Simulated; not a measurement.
# Light absorbed by a sheet of SbAs

A sheet of SbAs, a = 3.868 Å in the plane. Its cell was built from a single layer of BiSb, with all Bi replaced by As. The program computed the response with PBE, for independent particles, on a mesh of 15 × 15 × 1 k-points, with Gaussian lines of 0.17 eV full width. The curve is for a free sheet in a vacuum, with light falling on it at a right angle.

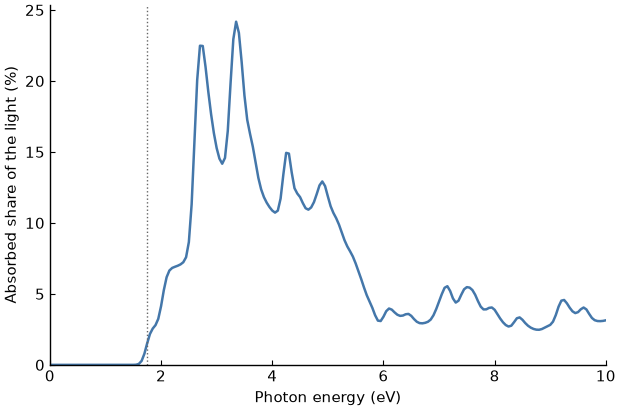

The dotted line marks the smallest vertical gap on the mesh, 1.74 eV. In the range drawn absorption is strongest at 3.4 eV, where the sheet takes up 24.2 % of the light. The first maximum lies at 2.7 eV with 22.8 %.

The attraction between electron and hole, which binds excitons especially strongly in sheets, is left out. Local fields are left out too. Two errors of the gap work against each other: PBE as a rule makes it too small, and leaving out spin–orbit coupling, which is sizeable for Sb, as a rule makes it too large. Whether the sheet is stable in this form isn't tested.

Measured cost: 44 s on 4 threads of Intel Xeon Platinum 8488C (Sapphire Rapids), shared host (SCF and optical response, PBE, SbAs, 2 atoms, k-mesh 8×8×1, cutoff 420 eV, dense mesh 15×15×1).
